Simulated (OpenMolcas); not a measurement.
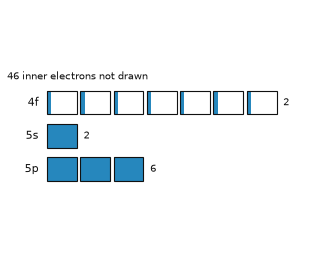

Figure 1. The outer shells of the leading configuration of the lowest level: a box for each of the 2l + 1 orbitals, shaded by the share of the shell that is filled, with the electron count at the right.

# Run report: Pr³⁺, multiconfigurational calculation

Pr³⁺, among 12 point charges of −1.5 e at 2.43 Å, cuboctahedron (Oh), whose field is part of the energies. Computed at this level: state-averaged SS-CASPT2, IPEA shift 0.25, imaginary shift 0.1 hartree, closed shells 5s 5p correlated, active space 2 electrons in the shell 4f, basis ANO-RCC-VDZP, DKH2 scalar Hamiltonian, spin-orbit coupling by RASSI with atomic mean-field integrals (OpenMolcas).

## The input
```
&GATEWAY
Coord
1

Pr 0.0 0.0 0.0
Basis=ANO-RCC-VDZP
Group=XYZ
NoMove
AngMom=0.0 0.0 0.0
AMFI
XField
6 Angstrom 0
1.718269 1.718269 0.000000 -1.500000
1.718269 -1.718269 0.000000 -1.500000
0.000000 1.718269 1.718269 -1.500000
0.000000 1.718269 -1.718269 -1.500000
1.718269 0.000000 1.718269 -1.500000
1.718269 0.000000 -1.718269 -1.500000
&SEWARD
&RASSCF
FileOrb=start.orb
Symmetry=1
Spin=3
nActEl=2 0 0
Inactive=15 12
Ras2=0 7
CIRoot=21 21 1
SDav=21
CIMx=300
Iter=120 100
PrWF=0.3
OrbListing=Nothing
MaxOrb=0
>>> COPY $Project.JobIph JOB001
&RASSCF
FileOrb=start.orb
Symmetry=1
Spin=1
nActEl=2 0 0
Inactive=15 12
Ras2=0 7
CIRoot=28 28 1
SDav=28
CIMx=300
Iter=120 100
PrWF=0.3
OrbListing=Nothing
MaxOrb=0
CIOnly
>>> COPY $Project.JobIph JOB002
&RASSI
NrOfJobIphs=2 21 27
1 2 3 4 5 6 7 8 9 10 11 12 13 14 15 16 17 18 19 20 21
1 2 3 4 5 6 7 8 9 10 11 12 13 14 15 16 17 18 19 20 21 22 23 24 25 26 27
IphNames
JOB001
JOB002
EJob
SpinOrbit
DIPRint=1.0
SOCoupling=1000.0
Subsets=2
Property=9
'ANGMOM' 1 'ANGMOM' 2 'ANGMOM' 3 'MLTPL  1' 1 'MLTPL  1' 2 'MLTPL  1' 3
'AMFI' 1 'AMFI' 2 'AMFI' 3
SOProperty=3
'ANGMOM' 1 'ANGMOM' 2 'ANGMOM' 3
>>> COPY JOB001 $Project.JobIph
&CASPT2
Multistate=21 1 2 3 4 5 6 7 8 9 10 11 12 13 14 15 16 17 18 19 20 21
NoMult
Frozen=14 9
IPEA=0.25
Imaginary=0.1
MaxIter=60
WThr=0.0 0.3 0.05
PrWF=0.5
NoMix
>>> COPY JOB002 $Project.JobIph
&CASPT2
Multistate=27 1 2 3 4 5 6 7 8 9 10 11 12 13 14 15 16 17 18 19 20 21 22
23 24 25 26 27
NoMult
Frozen=14 9
IPEA=0.25
Imaginary=0.1
MaxIter=60
WThr=0.0 0.3 0.05
PrWF=0.5
NoMix
```

The file start.orb holds starting orbitals from an earlier step. A driver script formed the levels outside the program, from RASSI's spin-orbit matrix and the CASPT2 energies (for multi-state variants, the effective Hamiltonian), averaged over the components of each term or state. The log and the time are those of the CASPT2 step.

Launched with:
```bash
OMP_NUM_THREADS=1 MOLCAS_MEM=2252 MOLCAS_PROJECT=a pymolcas a.inp > a.log  # once for each step of the input, in one work folder
```

## The program's output (extracts)
```
--- CASPT2 ---
Orbital specifications:
      -----------------------

      Symmetry species                           1   2
                                                ag  au
      Frozen orbitals                           14   9
      Inactive orbitals                          1   3
      Active orbitals                            0   7
      Secondary orbitals                        21  13
      Deleted orbitals                           0   0
      Number of basis functions                 36  32
Type of calculation                        SS-CASPT2
      Fock operator                              state-specific
      IPEA shift                                 0.25
      Real shift                                 0.00
      Imaginary shift                            0.10
      The input orbitals will be transformed to quasi-canonical
Reference energy:       -9240.2469309621
      E2 (Non-variational):      -0.2030271300
      Shift correction:          -0.0002078015
      E2 (Variational):          -0.2032349316
      Total energy:           -9240.4501658937
      Residual norm:              0.0000004357
      Reference weight:           0.94170
      Contributions to the CASPT2 correlation energy
      Active & Virtual Only:         -0.0034796072
      One Inactive Excited:          -0.0522888325
      Two Inactive Excited:          -0.1472586904
Reference energy:       -9240.2469309621
      E2 (Non-variational):      -0.2030173581
      Shift correction:          -0.0002078095
      E2 (Variational):          -0.2032251677
      Total energy:           -9240.4501561298
      Residual norm:              0.0000005517
      Reference weight:           0.94170
      Contributions to the CASPT2 correlation energy
      Active & Virtual Only:         -0.0034876237
      One Inactive Excited:          -0.0522712350
      Two Inactive Excited:          -0.1472584995
::    CASPT2 Root  1     Total energy:  -9240.45016589
::    CASPT2 Root  2     Total energy:  -9240.45015613
::    CASPT2 Root  3     Total energy:  -9240.45015442
::    CASPT2 Root  4     Total energy:  -9240.44998333
::    CASPT2 Root  5     Total energy:  -9240.44998441
::    CASPT2 Root  6     Total energy:  -9240.44998267
::    CASPT2 Root  7     Total energy:  -9240.44930584
::    CASPT2 Root  8     Total energy:  -9240.44933057
::    CASPT2 Root  9     Total energy:  -9240.44803105
::    CASPT2 Root 10     Total energy:  -9240.44800936
::    CASPT2 Root 11     Total energy:  -9240.44800689
::    CASPT2 Root 12     Total energy:  -9240.42708559
::    CASPT2 Root 13     Total energy:  -9240.42733474
::    CASPT2 Root 14     Total energy:  -9240.42736219
::    CASPT2 Root 15     Total energy:  -9240.42736398
::    CASPT2 Root 16     Total energy:  -9240.42620356
::    CASPT2 Root 17     Total energy:  -9240.42622892
::    CASPT2 Root 18     Total energy:  -9240.42622449
::    CASPT2 Root 19     Total energy:  -9240.34010905
::    CASPT2 Root 20     Total energy:  -9240.34002609
::    CASPT2 Root 21     Total energy:  -9240.34002435
--- CASPT2 ---
Orbital specifications:
      -----------------------

      Symmetry species                           1   2
                                                ag  au
      Frozen orbitals                           14   9
      Inactive orbitals                          1   3
      Active orbitals                            0   7
      Secondary orbitals                        21  13
      Deleted orbitals                           0   0
      Number of basis functions                 36  32
Type of calculation                        SS-CASPT2
      Fock operator                              state-specific
      IPEA shift                                 0.25
      Real shift                                 0.00
      Imaginary shift                            0.10
      The input orbitals will be transformed to quasi-canonical
Reference energy:       -9240.2161835392
      E2 (Non-variational):      -0.2041800822
      Shift correction:          -0.0002997792
      E2 (Variational):          -0.2044798614
      Total energy:           -9240.4206634006
      Residual norm:              0.0000005181
      Reference weight:           0.93967
      Contributions to the CASPT2 correlation energy
      Active & Virtual Only:         -0.0061441859
      One Inactive Excited:          -0.0508382394
      Two Inactive Excited:          -0.1471976569
Reference energy:       -9240.2161835392
      E2 (Non-variational):      -0.2041381282
      Shift correction:          -0.0002932196
      E2 (Variational):          -0.2044313478
      Total energy:           -9240.4206148870
      Residual norm:              0.0000004331
      Reference weight:           0.93977
      Contributions to the CASPT2 correlation energy
      Active & Virtual Only:         -0.0061137225
      One Inactive Excited:          -0.0508302259
      Two Inactive Excited:          -0.1471941797
::    CASPT2 Root  1     Total energy:  -9240.42066340
::    CASPT2 Root  2     Total energy:  -9240.42061489
::    CASPT2 Root  3     Total energy:  -9240.42049978
::    CASPT2 Root  4     Total energy:  -9240.41945786
::    CASPT2 Root  5     Total energy:  -9240.41988468
::    CASPT2 Root  6     Total energy:  -9240.41991787
::    CASPT2 Root  7     Total energy:  -9240.41991020
::    CASPT2 Root  8     Total energy:  -9240.41787627
::    CASPT2 Root  9     Total energy:  -9240.41772687
::    CASPT2 Root 10     Total energy:  -9240.36763976
::    CASPT2 Root 11     Total energy:  -9240.36771733
::    CASPT2 Root 12     Total energy:  -9240.36681498
::    CASPT2 Root 13     Total energy:  -9240.36681502
::    CASPT2 Root 14     Total energy:  -9240.36674527
::    CASPT2 Root 15     Total energy:  -9240.34308357
::    CASPT2 Root 16     Total energy:  -9240.34308476
::    CASPT2 Root 17     Total energy:  -9240.34105900
::    CASPT2 Root 18     Total energy:  -9240.34106114
::    CASPT2 Root 19     Total energy:  -9240.34105819
::    CASPT2 Root 20     Total energy:  -9240.34368497
::    CASPT2 Root 21     Total energy:  -9240.34177774
::    CASPT2 Root 22     Total energy:  -9240.34176751
::    CASPT2 Root 23     Total energy:  -9240.34187398
::    CASPT2 Root 24     Total energy:  -9240.34002495
::    CASPT2 Root 25     Total energy:  -9240.34074533
::    CASPT2 Root 26     Total energy:  -9240.34118249
::    CASPT2 Root 27     Total energy:  -9240.34169558
```

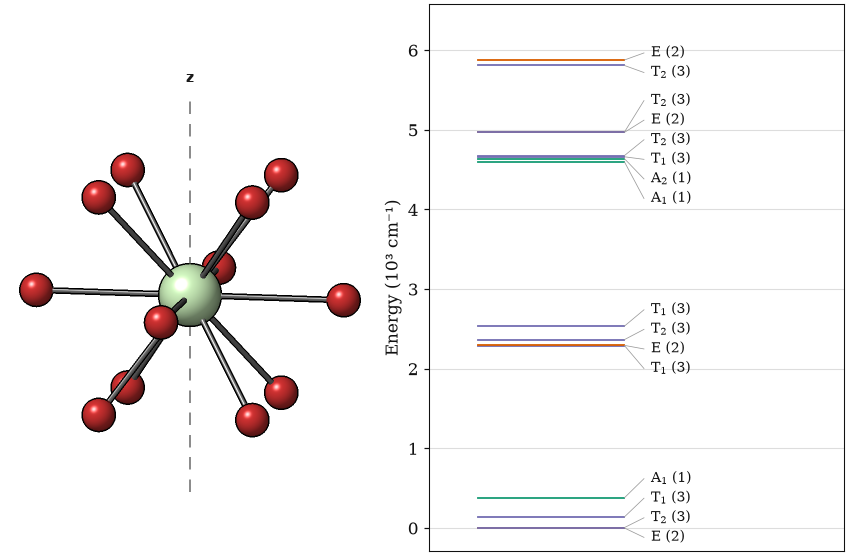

Figure 2. Pr³⁺ (4f²) among 12 point charges of −1.5 e at 2.43 Å, arranged as: cuboctahedron (Oh), with its levels. Labels give the representation in O, Td, D4 or D3 as the site allows (double group for half-integer spin) where it could be assigned and, in brackets, the degeneracy; spin-free states, where drawn, share the zero of the spin-orbit levels. The ground level is E, doubly degenerate, 98 % from states of spin multiplicity 3 (of the 28 states of multiplicity 1, 27 enter the spin-orbit step), effective J = 4.00, with |mJ| = 2 the largest share (50 %). Its principal g values are all close to zero. The next level lies at 5.7 cm⁻¹ (T₂). The lowest J multiplet spreads over 380 cm⁻¹.

## Results in brief

- outcome: converged; degenerate states are split by up to 254 cm⁻¹
- energy of the lowest spin-free term: −9240.45016 hartree
- energy of the lowest spin-orbit level: −9240.46207 hartree
- CASPT2 correlation energy: −0.2032 hartree
- largest spread among components of a term: 254.1 cm⁻¹
- lowest reference weight: 0.932
- hardware: 1 thread of Arm Neoverse V1, 24 GiB of memory available, shared host
- wall time: 11 s

## Notes

The components of ¹T1, which symmetry makes degenerate, are split by 254 cm⁻¹ in CASPT2. This is an artefact; the levels of such states rest on averages and are uncertain by about as much. To bear in mind: point charges have no covalency.
